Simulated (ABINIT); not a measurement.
# Quasiparticle gap of CaS (Oldhamite) in ABINIT, part 3 of 3

Wanted: ground state, empty states, screening and self-energy for CaS (Oldhamite).

ABINIT 10.8.3; PBE and many-body steps on it, plane waves. Known limits of the many-body steps: not at the basis limit; coarse k mesh.

So far. Step 4 (Empty states on the mesh, 4×4×4 mesh, 268 bands): On this mesh the gap is 2.353 eV. Step 5 (Screening, 4×4×4 mesh, 260 bands, screening to 244.9 eV): Local fields lower ε∞ by 15 %. On a Γ-centred mesh this coarse the value itself is usually too large, while a short band sum pulls it down.

The database entry behind the starting cell differs from later determinations by our own check (0.1 to 0.3 % short, probably kX units), so it need not match the best structure at ambient conditions.

## 6. Self-energy, 4×4×4 mesh, 260 bands, screening to 244.9 eV

The self-energy is evaluated for the states that the input lists, and the levels follow from it, in one-shot runs by the linearised quasiparticle equation.

This step: G0W0 on PBE, plane waves, norm-conserving pseudopotentials.

run.abi reads:

```
acell 3*1.0 Angstrom
rprim 
  -0.000000000000 2.843000000000 2.843000000000
  2.843000000000 -0.000000000000 2.843000000000
  2.843000000000 2.843000000000 -0.000000000000
ntypat 2
znucl 20 16
natom 2
typat 1 2
xred 
  0.000000000000 0.000000000000 0.000000000000
  0.500000000000 0.500000000000 0.500000000000
pp_dirpath "pseudos"
pseudos "Ca.upf, S.upf"
ecut 28
ngkpt 4 4 4
nshiftk 1
shiftk 0 0 0
kptopt 1
chksymbreak 0
istwfk *1
occopt 1
irdwfk 1
optdriver 4
nband 260
gwcalctyp 0
ecutsigx 28
symsigma 1
nkptgw 8
kptgw 
  0.0000000000 0.0000000000 0.0000000000
  0.2500000000 0.0000000000 0.0000000000
  0.5000000000 0.0000000000 0.0000000000
  0.2500000000 0.2500000000 0.0000000000
  0.5000000000 0.2500000000 0.0000000000
  -0.2500000000 0.2500000000 0.0000000000
  0.5000000000 0.5000000000 0.0000000000
  -0.2500000000 0.5000000000 0.2500000000
bdgw 
  6 14
  6 14
  6 14
  6 14
  6 14
  6 14
  6 14
  6 14
ecuteps 9
irdscr 1
ppmodel 1
indata_prefix "in"
outdata_prefix "out"
tmpdata_prefix "tmp"
```

Launch:

```
OMP_NUM_THREADS=1 mpirun -n 8 abinit run.abi > log
```

Numbers of over 12 decimals in the logs are rounded to 6 here.

Output:

```text
.Version 10.8.3 of ABINIT. v10.8.2 released Aug 2026.

 Symmetries : space group Fm -3 m (#225); Bravais cF (face-center cubic)
[... echo of the input left out ...]
== DATASET  1 ==================================================================
-   mpi_nproc: 8, omp_nthreads: 1 (-1 if OMP is not activated)

--- !DatasetInfo
iteration_state: {dtset: 1, }
dimensions: {natom: 2, nkpt: 8, mband: 260, nsppol: 1, nspinor: 1, nspden: 1, mpw: 2209, }
cutoff_energies: {ecut:  28.0, pawecutdg:  -1.0, }
electrons: {nelect:   1.60000000E+01, charge:   0.00000000E+00, occopt:   1.00000000E+00, tsmear:   1.00000000E-02, }

 SIGMA: Calculation of the GW corrections

 Based on a program developped by R.W. Godby, V. Olevano, G. Onida, and L. Reining.
 Incorporated in ABINIT by V. Olevano, G.-M. Rignanese, and M. Torrent.
.Using double precision arithmetic ; gwpc =  8

[... cell and pseudopotentials left out ...]
--------------------------------------------------------------------------------

 ==== K-mesh for the wavefunctions ====
 Number of points in the irreducible wedge :     8
[... list of points left out ...]
 Together with 48 symmetry operations and time-reversal symmetry
 yields    64 points in the full Brillouin Zone.

 ==== Q-mesh for screening function ====
 Number of points in the irreducible wedge :     8
[... list of points left out ...]
 Together with 48 symmetry operations and time-reversal symmetry
 yields    64 points in the full Brillouin Zone.

 vcoul_init : cutoff-mode = AUXILIARY_FUNCTION
 q-points for optical limit:   1
     1)      0.000010    0.000020    0.000030
 setmesh: FFT mesh size selected  =    40x   40x   40
          total number of points  =        64000

 Number of electrons calculated from density =   16.0000; Expected =   16.0000
 average of density, n =  0.051590
 r_s =    1.6664
 omega_plasma =   21.9097 [eV]

 === KS Band Gaps ===
  >>>> For spin  1
   Minimum direct gap =   3.1624 [eV], located at k-point      :   0.5000  0.5000  0.0000
   Fundamental gap    =   2.3533 [eV], Top of valence bands at :   0.0000  0.0000  0.0000
                                       Bottom of conduction at :   0.5000  0.5000  0.0000
 SIGMA fundamental parameters:
 PLASMON POLE MODEL  1
 number of plane-waves for SigmaX                 2133
 number of plane-waves for SigmaC and W            411
 number of plane-waves for wavefunctions          2133
 number of bands                                   260
 number of independent spin polarizations            1
 number of spinorial components                      1
 number of k-points in IBZ                           8
 number of q-points in IBZ                           8
 number of symmetry operations                      48
 number of k-points in BZ                           64
 number of q-points in BZ                           64
 number of frequencies for dSigma/dE                 9
 frequency step for dSigma/dE [eV]                0.25
 number of omega for Sigma on real axis              0
 max omega for Sigma on real axis  [eV]           0.00
 zcut for avoiding poles [eV]                     0.10

 EPSILON^-1 parameters (SCR file):
 dimension of the eps^-1 matrix on file            411
 dimension of the eps^-1 matrix used               411
 number of plane-waves for wavefunctions          2133
 number of bands                                   260
 number of q-points in IBZ                           8
 number of frequencies                               2
 number of real frequencies                          1
 number of imag frequencies                          1

 matrix elements of self-energy operator (all in [eV])

 Perturbative Calculation

--- !SelfEnergy_ee
iteration_state: {dtset: 1, }
kpoint     : [   0.000,    0.000,    0.000, ]
spin       : 1
KS_gap     :    4.163
QP_gap     :    6.555
Delta_QP_KS:    2.392
data: !SigmaeeData |
     Band     E0 <VxcDFT>   SigX SigC(E0)      Z dSigC/dE  Sig(E)    E-E0       E
        6   4.216 -13.125 -16.180   1.513   0.782  -0.279 -14.330  -1.206   3.010
        7   4.216 -13.125 -16.180   1.513   0.782  -0.279 -14.330  -1.206   3.010
        8   4.216 -13.125 -16.180   1.513   0.782  -0.279 -14.330  -1.206   3.010
        9   8.379 -12.199  -6.191  -4.540   0.809  -0.237 -11.012   1.187   9.565
       10   8.379 -12.199  -6.191  -4.540   0.809  -0.237 -11.012   1.187   9.565
       11   8.379 -12.199  -6.191  -4.540   0.809  -0.237 -11.012   1.187   9.565
       12   8.398  -9.412  -4.955  -4.167   0.815  -0.226  -9.176   0.236   8.634
       13   8.971 -13.954  -7.693  -4.490   0.806  -0.240 -12.526   1.428  10.399
       14   8.971 -13.954  -7.693  -4.490   0.806  -0.240 -12.526   1.428  10.399

--- !SelfEnergy_ee
iteration_state: {dtset: 1, }
kpoint     : [   0.250,    0.000,    0.000, ]
spin       : 1
KS_gap     :    4.959
QP_gap     :    6.944
Delta_QP_KS:    1.984
data: !SigmaeeData |
     Band     E0 <VxcDFT>   SigX SigC(E0)      Z dSigC/dE  Sig(E)    E-E0       E
        6   2.389 -11.719 -15.219   1.871   0.778  -0.285 -12.986  -1.267   1.122
[...]
--- !SelfEnergy_ee
iteration_state: {dtset: 1, }
kpoint     : [   0.500,    0.000,    0.000, ]
spin       : 1
KS_gap     :    6.385
QP_gap     :    7.776
Delta_QP_KS:    1.391
data: !SigmaeeData |
     Band     E0 <VxcDFT>   SigX SigC(E0)      Z dSigC/dE  Sig(E)    E-E0       E
[...]
--- !SelfEnergy_ee
iteration_state: {dtset: 1, }
kpoint     : [   0.250,    0.250,    0.000, ]
spin       : 1
KS_gap     :    3.639
QP_gap     :    5.736
Delta_QP_KS:    2.097
data: !SigmaeeData |
     Band     E0 <VxcDFT>   SigX SigC(E0)      Z dSigC/dE  Sig(E)    E-E0       E
[...]
--- !SelfEnergy_ee
iteration_state: {dtset: 1, }
kpoint     : [   0.500,    0.250,    0.000, ]
spin       : 1
KS_gap     :    4.809
QP_gap     :    6.889
Delta_QP_KS:    2.079
data: !SigmaeeData |
     Band     E0 <VxcDFT>   SigX SigC(E0)      Z dSigC/dE  Sig(E)    E-E0       E
[...]
--- !SelfEnergy_ee
iteration_state: {dtset: 1, }
kpoint     : [  -0.250,    0.250,    0.000, ]
spin       : 1
KS_gap     :    6.237
QP_gap     :    8.454
Delta_QP_KS:    2.218
data: !SigmaeeData |
     Band     E0 <VxcDFT>   SigX SigC(E0)      Z dSigC/dE  Sig(E)    E-E0       E
[...]
--- !SelfEnergy_ee
iteration_state: {dtset: 1, }
kpoint     : [   0.500,    0.500,    0.000, ]
spin       : 1
KS_gap     :    3.162
QP_gap     :    5.168
Delta_QP_KS:    2.006
data: !SigmaeeData |
     Band     E0 <VxcDFT>   SigX SigC(E0)      Z dSigC/dE  Sig(E)    E-E0       E
[...]
--- !SelfEnergy_ee
iteration_state: {dtset: 1, }
kpoint     : [  -0.250,    0.500,    0.250, ]
spin       : 1
KS_gap     :    6.381
QP_gap     :    8.715
Delta_QP_KS:    2.334
data: !SigmaeeData |
     Band     E0 <VxcDFT>   SigX SigC(E0)      Z dSigC/dE  Sig(E)    E-E0       E
[...]
10   9.043 -12.414  -6.434  -4.624   0.802  -0.247 -11.327   1.086  10.130
       11  10.221 -13.195  -6.963  -4.695   0.805  -0.242 -11.957   1.237  11.459
       12  10.650 -15.786  -8.300  -5.209   0.793  -0.260 -13.979   1.806  12.457
       13  11.018 -16.015  -7.788  -5.625   0.790  -0.266 -13.959   2.055  13.073
       14  13.562 -14.277  -7.214  -5.504   0.783  -0.277 -13.056   1.221  14.784

 New Fermi energy :        1.892759E-01 Ha ,    5.150460E+00 eV

 === QP Band Gaps ===
  >>>> For spin  1
   Minimum direct gap =   5.1682 [eV], located at k-point      :   0.5000  0.5000  0.0000
   Fundamental gap    =   4.2808 [eV], Top of valence bands at :   0.0000  0.0000  0.0000
                                       Bottom of conduction at :   0.5000  0.5000  0.0000

== END DATASET(S) ==============================================================
================================================================================

 -outvars: echo values of variables after computation  --------
           etotal      0.0000000000E+00
            nband         260
             nkpt           8
          spgroup         225
 [... the other variables as echoed above ...]

 Calculation completed.
```

Run time: 11 min. Hardware: 8 MPI ranks of Arm Neoverse N1, shared host; peak memory 2.5 GiB.

This step gave:

* G0W0 gap on the mesh: 4.281 eV
* starting gap on the mesh: 2.353 eV
* k of the valence top: 0, 0, 0
* k of the conduction bottom: 0.5, 0.5, 0
* Z at the valence top: 0.782
* Z at the conduction bottom: 0.818
* least direct G0W0 gap on the computed points: 5.168 eV

The gap on the mesh goes from 2.35 eV to 4.28 eV, a correction of +1.93 eV.

Limits: finite bands, cutoff and mesh; coarse k mesh. v1 is the top filled band, c1 the lowest empty one. The levels before and after the correction (eV, zero at the valence-band top of each column):

```csv
,conduction bottom,valence top
Kohn-Sham,2.35,0.00
G0W0,4.28,0.00
```

```csv
,level,energy (eV)
Kohn-Sham,Γ v3-v1,0.000
Kohn-Sham,Γ c1-c3,4.163
Kohn-Sham,Γ c4,4.183
Kohn-Sham,(0.5 0.5 0) v3,-2.285
Kohn-Sham,(0.5 0.5 0) v2-v1,-0.809
Kohn-Sham,(0.5 0.5 0) c1,2.353
Kohn-Sham,(0.5 0.5 0) c2,5.600
Kohn-Sham,(0.5 0.5 0) c3,6.046
Kohn-Sham,(0.5 0.5 0) c4,6.786
G0W0,Γ v3-v1,0.000
G0W0,Γ c1-c3,6.555
G0W0,Γ c4,5.624
G0W0,(0.5 0.5 0) v3,-2.476
G0W0,(0.5 0.5 0) v2-v1,-0.887
G0W0,(0.5 0.5 0) c1,4.281
G0W0,(0.5 0.5 0) c2,8.481
G0W0,(0.5 0.5 0) c3,7.704
G0W0,(0.5 0.5 0) c4,9.846
```

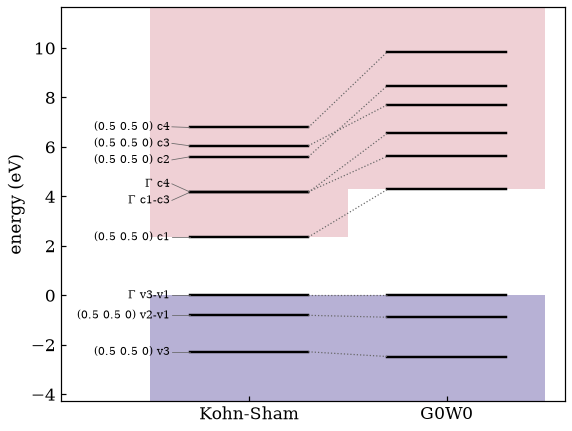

Levels before and after the correction. Shaded: valence and conduction bands.

## 7. Where the time went

Times are wall times on 8 MPI ranks of Arm Neoverse N1, shared host, good to a factor of about two.

```csv
step,time,share,memory (GiB)
ground state,6.5 s,1 %,0.54
bands along the symmetry lines,9.7 s,1 %,0.49
empty states on the mesh,22 s,3 %,2.6
screening,1.7 min,13 %,1.9
self-energy,11 min,83 %,2.5
```

## 8. What came out

```json
{
  "PBE gap": "2.35 eV, indirect",
  "G0W0 gap on the mesh": "4.28 eV",
  "GW settings": "4×4×4 mesh, 260 bands, screening to 244.9 eV, Godby-Needs plasmon pole",
  "known limits": "not at the basis limit; coarse k mesh"
}
```

G0W0 moves the gap on the mesh from 2.35 eV to 4.28 eV (+1.93 eV), with Z of 0.78 and 0.82 at the edges. Local fields lower the RPA ε∞ on this mesh from 5.91 to 5.04; a Γ-centred mesh this coarse tends to raise both, most where the direct gap is narrow, while a short band sum lowers them. The dearest step here is «self-energy». Bands and cutoff are finite, so the gap is not at the basis limit. The miss can reach some tenths of an eV and take either sign; the mesh is an error of its own. The 4×4×4 mesh is coarse for this cell, which bears on the long-range parts of exchange and screening.

[Paths, hosts, dates, memory and timing lines, banners, echoed tables and standing remarks are left out of the program output.]

[Logs are printed without paths, hosts, clocks, repeated set-up lines and the standing remarks that a program may print on its own settings, such as how far it seeks lower states.]

[Runs of the session that timed out or met a known fault of the program may be left out.]

[Hosts, paths, dates, database ids (printed as entryN), source tags and the programs' standing remarks are cut or masked in the printed files.]

[G0W0 gaps are taken among the corrected bands and points alone; a level outside them can change the order at an edge.]

[Where the unnamed code stands beside ABINIT at settings called matched, ABINIT's density can come from a denser mesh and the files from another edition; pairs whose starting gaps differed by over 0.03 eV were left out, so agreement reads better than it is.]
